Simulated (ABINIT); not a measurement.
# Quasiparticle gap of RbCl (Fm-3m) in ABINIT, part 2 of 2

Wanted: ground state, empty states, screening and self-energy for RbCl (Fm-3m).

ABINIT 10.8.3; PBE and many-body steps on it, plane waves. Known limits of the many-body steps: not at the basis limit; no spin-orbit coupling.

So far. Step 2 (Ground state): The gap is direct, at Γ. Step 3 (Bands along the symmetry lines): The gap is 5.003 eV, as in the run before at this level.

**4. Empty states on the mesh, 4×4×4 mesh, 406 bands**

Level of this step: DFT, PBE, plane waves, norm-conserving pseudopotentials (ABINIT).

The sums over transitions need many empty states on a uniform mesh; this step solves for them.

run.abi

```
acell 3*1.0 Angstrom
rprim 
  -0.000000000000 3.289500000000 3.289500000000
  3.289500000000 -0.000000000000 3.289500000000
  3.289500000000 3.289500000000 -0.000000000000
ntypat 2
znucl 37 17
natom 2
typat 1 2
xred 
  0.000000000000 0.000000000000 0.000000000000
  0.500000000000 0.500000000000 0.500000000000
pp_dirpath "pseudos"
pseudos "Rb.upf, Cl.upf"
ecut 25
ngkpt 4 4 4
nshiftk 1
shiftk 0 0 0
kptopt 1
chksymbreak 0
irdden 1
istwfk *1
nband 406
prtvol 0
optdriver 6
gwr_task "HDIAGO"
paral_kgb 0
occopt 1
indata_prefix "in"
outdata_prefix "out"
tmpdata_prefix "tmp"
```

Run with:

```sh
$ OMP_NUM_THREADS=1 mpirun -n 4 abinit run.abi > log
```

Numbers of over 12 decimals in the logs are rounded to 6 here.

Log:

```text
[banner, memory and clock lines left out]
.Version 10.8.3 of ABINIT. v10.8.2 released Aug 2026.

 Symmetries : space group Fm -3 m (#225); Bravais cF (face-center cubic)
[... echo of the input left out ...]
== DATASET  1 ==================================================================
-   mpi_nproc: 4, omp_nthreads: 1 (-1 if OMP is not activated)

--- !DatasetInfo
iteration_state: {dtset: 1, }
dimensions: {natom: 2, nkpt: 8, mband: 406, nsppol: 1, nspinor: 1, nspden: 1, mpw: 2884, }
cutoff_energies: {ecut:  25.0, pawecutdg:  -1.0, }
electrons: {nelect:   1.60000000E+01, charge:   0.00000000E+00, occopt:   1.00000000E+00, tsmear:   1.00000000E-02, }

.Using double precision arithmetic; gwpc =  8

- Reading GS density from: in_DEN

--- Pseudopotential description ------------------------------------------------
- Rb Generated using ONCVPSP code by D. R. Hamann
- 37.00000   9.00000  171031                  znucl, zion, pspdat
12 -101130 2 -1 2308                          pspcod,pspxc,lmax,lloc,mmax
     nproj     2     2     2
  pspatm : epsatm=   34.45470878
         --- l  ekb(1:nproj) -->
             0    8.246201   -0.469081
             1    3.243116   -0.369397
             2   -1.026759    0.985281
 pspatm: atomic psp has been read  and splines computed

- Cl Generated using ONCVPSP code by D. R. Hamann
- 17.00000   7.00000  171031                  znucl, zion, pspdat
12 -101130 2 -1 1028                          pspcod,pspxc,lmax,lloc,mmax
     nproj     2     2     2
  pspatm : epsatm=    9.12776517
         --- l  ekb(1:nproj) -->
             0    8.139296    0.698720
             1    3.821713    1.107519
             2   -2.938609   -0.805455
 pspatm: atomic psp has been read  and splines computed

   6.97319583E+02                                ecore*ucvol(ha*bohr**3)

 Total charge density [el/Bohr^3]
)     Maximum=    3.1594E-01  at reduced coord.    0.1000    0.8750    0.9750
)     Minimum=    5.9485E-04  at reduced coord.    0.2500    0.2500    0.2500
   Integrated=    1.6000E+01

 === KS gaps after direct diagonalization ===
 Direct band gap semiconductor
 Fundamental gap:     5.003 (eV)
   VBM:    -1.409 (eV) at k: [ 0.0000E+00,  0.0000E+00,  0.0000E+00]
   CBM:     3.594 (eV) at k: [ 0.0000E+00,  0.0000E+00,  0.0000E+00]
 Direct gap:         5.003 (eV) at k: [ 0.0000E+00,  0.0000E+00,  0.0000E+00]

== END DATASET(S) ==============================================================

 -outvars: echo values of variables after computation  --------
           etotal      0.0000000000E+00
            nband         406
             nkpt           8
          spgroup         225
 [... the other variables as echoed above ...]

 Calculation completed.
```

Wall time 46 s (4 MPI ranks of Arm Neoverse V1, shared host); peak memory 2 GiB; 3 min of CPU time.

Numbers from this step:

```
gap                                                           : 5.003 eV
k of the valence top                                          : 0, 0, 0
k of the conduction bottom                                    : 0, 0, 0
least direct gap                                              : 5.003 eV
k points computed                                             : 8
lowest point of the top converged band, above the valence top : 175.3889 eV
```

On this mesh the gap is 5.003 eV.

**5. Screening, 4×4×4 mesh, 398 bands, screening to 239.5 eV**

The RPA dielectric matrix is built and inverted for each q.

This step: RPA screening on PBE, plane waves, norm-conserving pseudopotentials.

run.abi, as its differences from that of step 4:

```diff
@@ -20,10 +20,11 @@
 chksymbreak 0
-irdden 1
 istwfk *1
-nband 406
-prtvol 0
-optdriver 6
-gwr_task "HDIAGO"
-paral_kgb 0
 occopt 1
+irdwfk 1
+optdriver 3
+nband 398
+ecuteps 8.8
+inclvkb 2
+awtr 1
+symchi 1
 indata_prefix "in"
```

Log:

```text
.Version 10.8.3 of ABINIT. v10.8.2 released Aug 2026.

 Symmetries : space group Fm -3 m (#225); Bravais cF (face-center cubic)
[... echo of the input left out ...]
== DATASET  1 ==================================================================
-   mpi_nproc: 4, omp_nthreads: 1 (-1 if OMP is not activated)

--- !DatasetInfo
iteration_state: {dtset: 1, }
dimensions: {natom: 2, nkpt: 8, mband: 398, nsppol: 1, nspinor: 1, nspden: 1, mpw: 2884, }
cutoff_energies: {ecut:  25.0, pawecutdg:  -1.0, }
electrons: {nelect:   1.60000000E+01, charge:   0.00000000E+00, occopt:   1.00000000E+00, tsmear:   1.00000000E-02, }

 SCREENING: Calculation of the susceptibility and dielectric matrices

 Based on a program developped by R.W. Godby, V. Olevano, G. Onida, and L. Reining.
 Incorporated in ABINIT by V. Olevano, G.-M. Rignanese, and M. Torrent.
.Using double precision arithmetic ; gwpc =  8

[... cell and pseudopotentials left out ...]
--------------------------------------------------------------------------------

 ==== K-mesh for the wavefunctions ====
 Number of points in the irreducible wedge :     8
[... list of points left out ...]
 Together with 48 symmetry operations and time-reversal symmetry
 yields    64 points in the full Brillouin Zone.

 ==== Q-mesh for the screening function ====
 Number of points in the irreducible wedge :     8
[... list of points left out ...]
 Together with 48 symmetry operations and time-reversal symmetry
 yields    64 points in the full Brillouin Zone.

 setmesh: FFT mesh size selected  =    32x   32x   32
          total number of points  =        32768

 vcoul_init : cutoff-mode = AUXILIARY_FUNCTION
 q-points for optical limit:   1
     1)      0.000010    0.000020    0.000030

- screening: taking advantage of time-reversal symmetry
- Maximum band index for partially occupied states nbvw = 8
- Remaining bands to be divided among processors   nbcw = 390
- Number of bands treated by each node ~97

 Number of electrons calculated from density =   16.0000; Expected =   16.0000
 average of density, n =  0.033305
 r_s =    1.9281
 omega_plasma =   17.6038 [eV]

 calculating chi0 at frequencies [eV] :
  1    0.000000E+00    0.000000E+00
  2    0.000000E+00    1.760384E+01

--------------------------------------------------------------------------------
  q-point number  1        q = ( 0.000000, 0.000000, 0.000000) [r.l.u.]
--------------------------------------------------------------------------------
[... chi0 elements left out ...]
 For q-point:  0.000010 0.000020 0.000030
  dielectric constant =   2.1892
  dielectric constant without local fields =   2.6009

  Average fulfillment of the sum rule on Im[epsilon] for q-point    1 :     93.29  [%]
[... wings left out ...]
  q-point number  2        q = ( 0.250000, 0.000000, 0.000000) [r.l.u.]
--------------------------------------------------------------------------------
[... chi0 elements left out ...]
  Average fulfillment of the sum rule on Im[epsilon] for q-point    2 :     94.74  [%]

 [... 6 further q-points ...]
```

Wall time 3.9 min (4 MPI ranks); peak memory 2.3 GiB; 16 min of CPU time.

Numbers from this step:

| Quantity | Value |
| --- | --- |
| ε∞ with local fields, on this mesh, along the program's q direction | 2.189 |
| the same without local fields | 2.601 |
| plasma frequency | 17.60 eV |
| plane waves in the screening matrix | 609 |

Local fields lower ε∞ by 16 %.

**6. Self-energy, 4×4×4 mesh, 398 bands, screening to 239.5 eV**

The self-energy is evaluated for the states that the input lists, and the levels follow from it, in one-shot runs by the linearised quasiparticle equation.

This step: G0W0 on PBE, plane waves, norm-conserving pseudopotentials.

run.abi, as its differences from that of step 5:

```diff
@@ -23,8 +23,15 @@
 irdwfk 1
-optdriver 3
+optdriver 4
 nband 398
+gwcalctyp 0
+ecutsigx 25
+symsigma 1
+nkptgw 1
+kptgw 
+  0.0000000000 0.0000000000 0.0000000000
+bdgw 
+  6 12
 ecuteps 8.8
-inclvkb 2
-awtr 1
-symchi 1
+irdscr 1
+ppmodel 1
 indata_prefix "in"
```

Log:

```text
.Version 10.8.3 of ABINIT. v10.8.2 released Aug 2026.

 Symmetries : space group Fm -3 m (#225); Bravais cF (face-center cubic)
[... echo of the input left out ...]
== DATASET  1 ==================================================================
-   mpi_nproc: 4, omp_nthreads: 1 (-1 if OMP is not activated)

--- !DatasetInfo
iteration_state: {dtset: 1, }
dimensions: {natom: 2, nkpt: 8, mband: 398, nsppol: 1, nspinor: 1, nspden: 1, mpw: 2884, }
cutoff_energies: {ecut:  25.0, pawecutdg:  -1.0, }
electrons: {nelect:   1.60000000E+01, charge:   0.00000000E+00, occopt:   1.00000000E+00, tsmear:   1.00000000E-02, }

 SIGMA: Calculation of the GW corrections

 Based on a program developped by R.W. Godby, V. Olevano, G. Onida, and L. Reining.
 Incorporated in ABINIT by V. Olevano, G.-M. Rignanese, and M. Torrent.
.Using double precision arithmetic ; gwpc =  8

[... cell and pseudopotentials left out ...]
--------------------------------------------------------------------------------

 ==== K-mesh for the wavefunctions ====
 Number of points in the irreducible wedge :     8
[... list of points left out ...]
 Together with 48 symmetry operations and time-reversal symmetry
 yields    64 points in the full Brillouin Zone.

 ==== Q-mesh for screening function ====
 Number of points in the irreducible wedge :     8
[... list of points left out ...]
 Together with 48 symmetry operations and time-reversal symmetry
 yields    64 points in the full Brillouin Zone.

 vcoul_init : cutoff-mode = AUXILIARY_FUNCTION
 q-points for optical limit:   1
     1)      0.000010    0.000020    0.000030
 setmesh: FFT mesh size selected  =    40x   40x   40
          total number of points  =        64000

 Number of electrons calculated from density =   16.0000; Expected =   16.0000
 average of density, n =  0.033305
 r_s =    1.9281
 omega_plasma =   17.6038 [eV]

 === KS Band Gaps ===
  >>>> For spin  1
   Minimum direct gap =   5.0027 [eV], located at k-point      :   0.0000  0.0000  0.0000
   Fundamental gap    =   5.0027 [eV], Top of valence bands at :   0.0000  0.0000  0.0000
                                       Bottom of conduction at :   0.0000  0.0000  0.0000
 SIGMA fundamental parameters:
 PLASMON POLE MODEL  1
 number of plane-waves for SigmaX                 2837
 number of plane-waves for SigmaC and W            609
 number of plane-waves for wavefunctions          2837
 number of bands                                   398
 number of independent spin polarizations            1
 number of spinorial components                      1
 number of k-points in IBZ                           8
 number of q-points in IBZ                           8
 number of symmetry operations                      48
 number of k-points in BZ                           64
 number of q-points in BZ                           64
 number of frequencies for dSigma/dE                 9
 frequency step for dSigma/dE [eV]                0.25
 number of omega for Sigma on real axis              0
 max omega for Sigma on real axis  [eV]           0.00
 zcut for avoiding poles [eV]                     0.10

 EPSILON^-1 parameters (SCR file):
 dimension of the eps^-1 matrix on file            609
 dimension of the eps^-1 matrix used               609
 number of plane-waves for wavefunctions          2837
 number of bands                                   398
 number of q-points in IBZ                           8
 number of frequencies                               2
 number of real frequencies                          1
 number of imag frequencies                          1

 matrix elements of self-energy operator (all in [eV])

 Perturbative Calculation

--- !SelfEnergy_ee
iteration_state: {dtset: 1, }
kpoint     : [   0.000,    0.000,    0.000, ]
spin       : 1
KS_gap     :    5.003
QP_gap     :    7.898
Delta_QP_KS:    2.895
data: !SigmaeeData |
     Band     E0 <VxcDFT>   SigX SigC(E0)      Z dSigC/dE  Sig(E)    E-E0       E
        6  -1.409 -14.024 -18.548   1.674   0.805  -0.243 -16.317  -2.293  -3.702
        7  -1.409 -14.024 -18.548   1.674   0.805  -0.243 -16.317  -2.293  -3.702
        8  -1.409 -14.024 -18.548   1.674   0.805  -0.243 -16.317  -2.293  -3.702
        9   3.594  -6.590  -3.001  -2.901   0.874  -0.144  -5.988   0.602   4.196
       10   6.578  -7.734  -3.429  -2.951   0.871  -0.148  -6.554   1.180   7.758
       11   6.578  -7.734  -3.429  -2.951   0.871  -0.148  -6.554   1.180   7.758
       12   6.578  -7.734  -3.429  -2.951   0.871  -0.148  -6.554   1.180   7.758

== END DATASET(S) ==============================================================
================================================================================

 -outvars: echo values of variables after computation  --------
           etotal      0.0000000000E+00
            nband         398
             nkpt           8
          spgroup         225
 [... the other variables as echoed above ...]

 Calculation completed.
```

Wall time 99 s (4 MPI ranks); peak memory 2.8 GiB.

Numbers from this step:

```yaml
g0w0_gap_on_the_points_computed: 7.898 eV
starting_gap_on_the_mesh: 5.003 eV
k_of_the_valence_top: 0, 0, 0
k_of_the_conduction_bottom: 0, 0, 0
z_at_the_valence_top: 0.805
z_at_the_conduction_bottom: 0.874
least_direct_g0w0_gap_on_the_computed_points: 7.898 eV
```

The gap on the mesh goes from 5.00 eV to 7.90 eV, a correction of +2.90 eV.

Limits: finite bands, cutoff and mesh; no spin-orbit coupling. v1 is the top filled band, c1 the lowest empty one. Levels before and after the correction, in eV, zero at the valence-band top of each column:

|  | conduction bottom | valence top |
| --- | --- | --- |
| Kohn-Sham | 5.00 | 0.00 |
| G0W0 | 7.90 | 0.00 |

|  | level | energy (eV) |
| --- | --- | --- |
| Kohn-Sham | Γ v3-v1 | 0.000 |
| Kohn-Sham | Γ c1 | 5.003 |
| Kohn-Sham | Γ c2-c4 | 7.987 |
| G0W0 | Γ v3-v1 | 0.000 |
| G0W0 | Γ c1 | 7.898 |
| G0W0 | Γ c2-c4 | 11.460 |

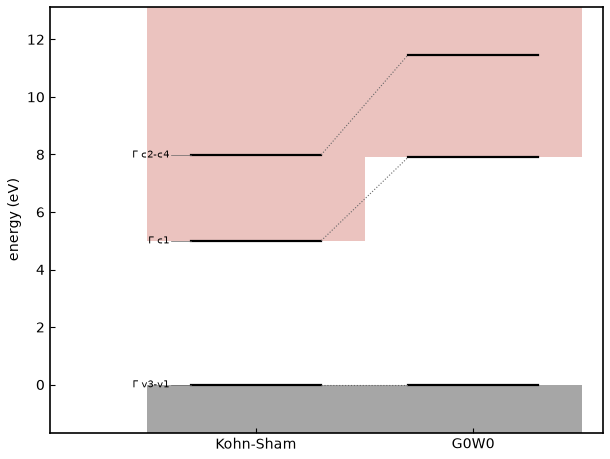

Levels before and after the correction. Shaded: valence and conduction bands.

**7. Where the time went**

Times are wall times on 4 MPI ranks of Arm Neoverse V1, shared host, good to a factor of about two.

| step | time | share | memory (GiB) |
| --- | --- | --- | --- |
| ground state | 7.5 s | 2 % | 0.29 |
| bands along the symmetry lines | 13 s | 3 % | 0.27 |
| empty states on the mesh | 46 s | 11 % | 2.0 |
| screening | 3.9 min | 59 % | 2.3 |
| self-energy | 99 s | 25 % | 2.8 |

**8. Results**

| Item | Value |
| --- | --- |
| PBE gap | 5.00 eV, direct |
| G0W0 gap on the mesh | 7.90 eV |
| GW settings | 4×4×4 mesh, 398 bands, screening to 239.5 eV, Godby-Needs plasmon pole |
| known limits | not at the basis limit; no spin-orbit coupling |

What this shows: G0W0 moves the gap on the mesh from 5.00 eV to 7.90 eV (+2.90 eV), with Z of 0.81 and 0.87 at the edges. Local fields lower the RPA ε∞ on this mesh from 2.60 to 2.19. Only 1 of the mesh's irreducible points was corrected, so a valley elsewhere could overtake. The dearest step here is «screening». Bands and cutoff are finite, so the gap is not at the basis limit. The miss can reach some tenths of an eV and take either sign; the mesh is an error of its own. In the G0W0 run levels were corrected at 1 k point alone, so a gap called «on the mesh» is the least over those, and an edge elsewhere would be missed. The many-body steps are scalar-relativistic: spin-orbit coupling is not in them.

[Paths, hosts, dates, memory and timing lines, banners, echoed tables and standing remarks are left out of the program output.]

[Logs are printed without paths, hosts, clocks, repeated set-up lines and the standing remarks that a program may print on its own settings, such as how far it seeks lower states.]

[Runs of the session that timed out or met a known fault of the program may be left out.]

[Hosts, paths, dates, database ids (printed as entryN), source tags and the programs' standing remarks are cut or masked in the printed files.]

[G0W0 gaps are taken among the corrected bands and points alone; a level outside them can change the order at an edge.]

[Where the unnamed code stands beside ABINIT at settings called matched, ABINIT's density can come from a denser mesh and the files from another edition; pairs whose starting gaps differed by over 0.03 eV were left out, so agreement reads better than it is.]
